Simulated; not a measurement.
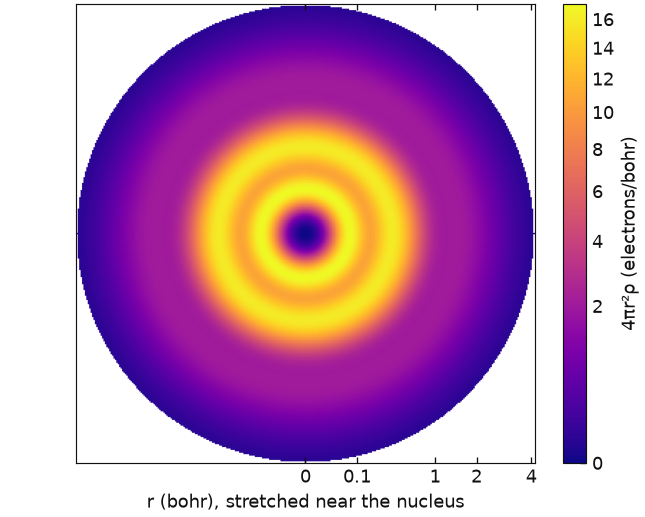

*The radial density 4πr²ρ as a disc about the nucleus, with the radius drawn as r to the power 0.4.*

There are 3 maxima, at r = 0.0703, 0.371 and 1.45 bohr, parted by minima at 0.179 and 1.24 bohr, inside which lie 2.2 and 10.5 electrons. The outermost maximum rises little above the minimum before it.

# P²⁺: atomic calculation

P²⁺ (Z = 15, 13 electrons) in the configuration [Ne] 3s2 3p1 (high spin). Computed at this level: non-relativistic Kohn-Sham, PBE, spin-polarised, spherical densities, point nucleus (the in-house radial solver).

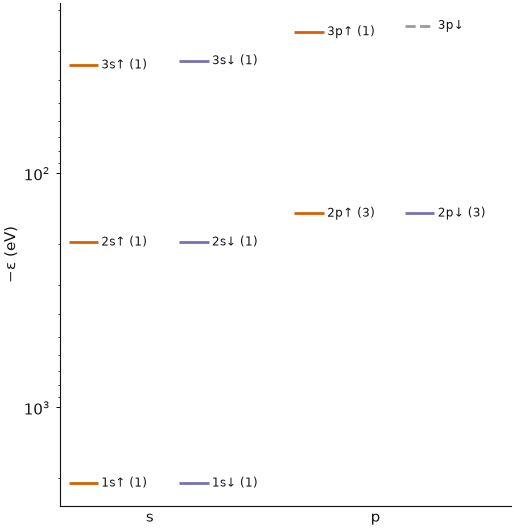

*The occupied levels and a few empty ones, on a logarithmic scale of binding energy, are drawn by angular momentum (occupations in brackets, up spins at the left of each column and down spins at the right, empty levels dashed).*

The highest occupied level is 3p up at −24.9 eV. The highest 5 occupied levels, from the top down, are 3p up (−24.9 eV), 3s down (−33.1 eV), 3s up (−34.5 eV), 2p down (−147.9 eV), 2p up (−148.1 eV). The lowest empty level drawn is 3p down at −23.5 eV. The largest exchange splitting (down less up) among the shells drawn in both spins is that of 3s, 1.41 eV. The measured ionisation energy (NIST) is 30.2 eV; minus the highest level, 24.9 eV, lies 18 % below it, as is usual for a semilocal functional, whose potential decays too fast.

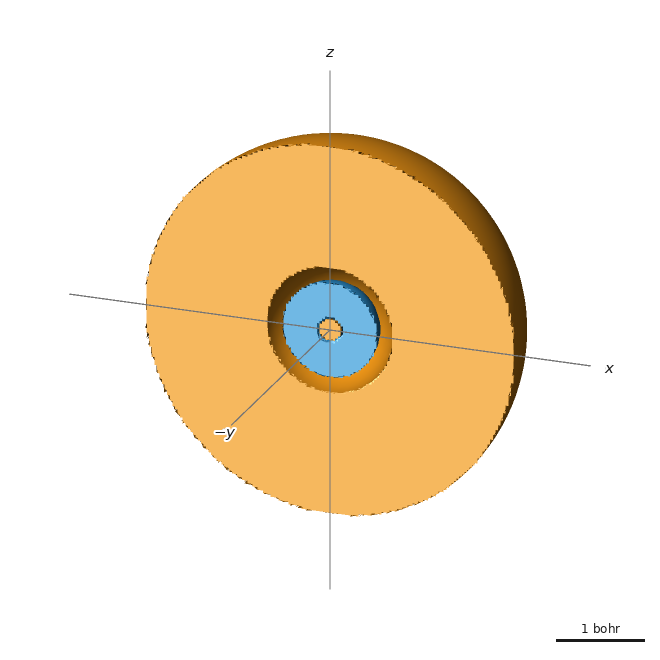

*One occupied orbital of up spin is shown. The surface of constant |ψ| that holds about 80 % of the electron is drawn, orange where ψ is positive and blue where it is negative, with the half in front of the xz plane cut away and the cut face painted. The radial function comes from the spherical calculation and is multiplied by a real spherical harmonic; the overall sign is chosen so that the largest lobe of P(r) is positive.*

It is 3s of up spin. It has no angular node and 2 radial nodes, at r = 0.139 and 0.654 bohr. The outermost maximum of P² lies at 1.52 bohr, ⟨r⟩ = 1.75 bohr, 90 % of the charge lies within 2.60 bohr, and the eigenvalue is −34.5 eV, with 1 electron in the shell for this spin.

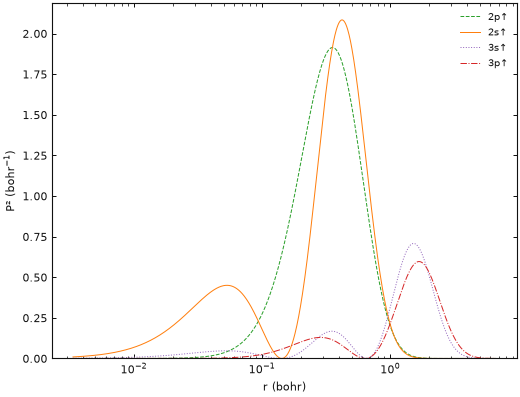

*The radial probability densities P² of 2p up, 3p up, 2s up and 3s up.*

2p up: outer maximum at 0.354 bohr, ⟨r⟩ = 0.485 bohr, 0 nodes, eigenvalue −148.1 eV; 2s up: outer maximum at 0.420 bohr, ⟨r⟩ = 0.521 bohr, 1 node, eigenvalue −196.6 eV; 3s up: outer maximum at 1.52 bohr, ⟨r⟩ = 1.75 bohr, 2 nodes, eigenvalue −34.5 eV; 3p up: outer maximum at 1.68 bohr, ⟨r⟩ = 1.96 bohr, 1 node, eigenvalue −24.9 eV.

Input and output of the run follow.

## Input file
```
Z 15
configuration [Ne] 3s2 3p1
relativity non-relativistic
functional pbe,pbe
spin polarised
nucleus point
```

Energies in input and log are in hartree, lengths in bohr.

The run was one of a batch that the task file lists, launched with:
```bash
python <driver script> task.json out
```

## The program's output
```
1s      1   1.0000         -77.24774377
2s      1   1.0000          -7.22528540
2p      1   3.0000          -5.44427313
3s      1   1.0000          -1.26691146
3p      1   1.0000          -0.91424455
1s      2   1.0000         -77.24250846
2s      2   1.0000          -7.21961068
2p      2   3.0000          -5.43663994
3s      2   1.0000          -1.21513824
3p      2   0.0000          -0.86357033
Etot -339.99746408616306
Ekin 339.5720658170243
Encl -798.7616130819847
Eh 141.52586066503147
Exc -22.333777486234126
err 7.968164536117234e-10
it 14
```

## Orbitals

```
orbital  occupation  energy (eV)  ⟨r⟩ (bohr)  outer maximum (bohr)
  1s up           1      −2102.0      0.1040                0.0680
1s down           1      −2101.9      0.1040                0.0680
  2s up           1     −196.610      0.5211                 0.420
2s down           1     −196.456      0.5210                 0.420
  2p up           3     −148.146      0.4848                 0.354
2p down           3     −147.939      0.4847                 0.355
  3s up           1      −34.474       1.746                  1.52
3s down           1      −33.066       1.748                  1.51
  3p up           1      −24.878       1.964                  1.68
3p down           0      −23.499       1.980                  1.67
```

## Slater integrals of the outer shells (hartree)

| integral | value |
| --- | --- |
| F0(3p,3p) | 0.4593 |
| F2(3p,3p) | 0.2356 |
| F0(3p,3s) | 0.4849 |
| G1(3p,3s) | 0.3240 |
| F0(3p,2p) | 0.6214 |
| F2(3p,2p) | 0.1052 |
| G0(3p,2p) | 0.0431 |
| G2(3p,2p) | 0.0425 |
| F0(3p,2s) | 0.6148 |
| G1(3p,2s) | 0.0333 |
| F0(3s,3s) | 0.5156 |
| F0(3s,2p) | 0.6822 |
| G1(3s,2p) | 0.0510 |
| F0(3s,2s) | 0.6769 |
| G0(3s,2s) | 0.0406 |
| F0(2p,2p) | 1.8956 |
| F2(2p,2p) | 0.8739 |
| F0(2p,2s) | 1.8020 |
| G1(2p,2s) | 1.0710 |
| F0(2s,2s) | 1.7404 |

## Summary

| quantity | value |
| --- | --- |
| outcome | converged |
| total energy | −339.997464 hartree |
| kinetic energy | 339.572066 hartree |
| electron–nucleus energy | −798.761613 hartree |
| Hartree energy | 141.525861 hartree |
| exchange–correlation energy | −22.333777 hartree |
| radius at density 0.001 e/bohr³ | 3.46 bohr |
| SCF iterations | 14 |
| hardware | 1 CPU thread, shared host |

Timing: the run behind this took 0.14 s of wall time on one thread (processor not recorded).
